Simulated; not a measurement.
# F on the O site in MgO: how the atoms around it move

F on the O site in MgO, a crystal with space group Fm3̄m: charge state +1, in a supercell of 54 atoms. The atoms were relaxed with r²SCAN.

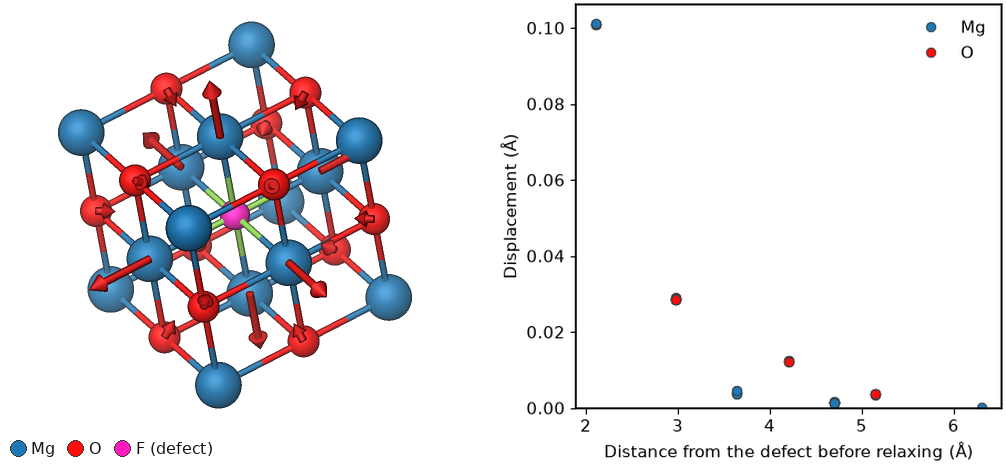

Left: the surroundings of the defect before relaxing, with arrows 15 times as long as the displacements. Right: how far each other atom moves.

The nearest neighbours of the F atom are six Mg. Their distance from it grows from 2.10 to 2.20 Å on average. The largest displacement of another atom is 0.10 Å; beyond 4.5 Å, half the shortest distance between a defect and its periodic image, no atom moves by more than 0.01 Å.

The run (relaxation of atoms, r2SCAN, Mg27O26F, 54 atoms, charge +1, k-mesh 1×1×1, cutoff 500 eV) took 59 s on 4 threads of Arm Neoverse V1, shared host.
